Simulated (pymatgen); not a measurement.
# Ga₂Pb₃Ge₄O₁₄: X-ray and neutron lines compared

Ga₂Pb₃Ge₄O₁₄ in the trigonal space group P321, a = 8.405 Å and c = 5.011 Å. Both patterns were computed from this one structure by kinematic theory, for Cu Kα radiation (1.5418 Å) and neutrons of 1.225 Å (nuclear scattering alone). The axis Q = 4π sin θ/λ doesn’t depend on the wavelength, so lines of the same planes stand at the same place.

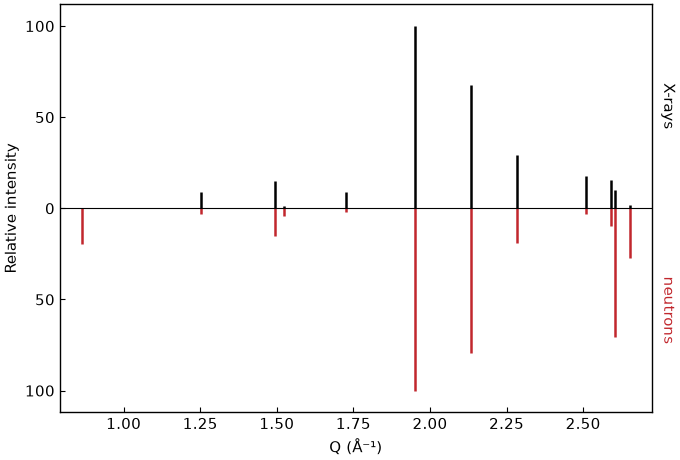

(111), at d = 3.220 Å, is the strongest line with both in the range shown. (121) goes from 10 % with X-rays to 70 % with neutrons. X-rays scatter from electrons, so Pb with 82 of them outweighs O with 8, and the atoms' scattering falls off towards high Q. Neutrons scatter from nuclei, without such a fall-off, and with scattering lengths that have nothing to do with the number of electrons: 9.4 fm for Pb, 8.2 fm for Ge, 7.3 fm for Ga and 5.8 fm for O. The X-ray pattern was computed with the atoms at rest, the neutron pattern with B factors of 0.2 to 0.4 Å². Both patterns are scaled to their strongest line in the range shown; lines under about 0.5 % are missing.

Run times and hardware (pymatgen, Ga2Ge4Pb3O14), all on 1 thread of Arm Neoverse V2, shared host:

| run | wall time |
| --- | --- |
| X-ray powder pattern | 1.2 s |
| neutron powder pattern | 1.2 s |
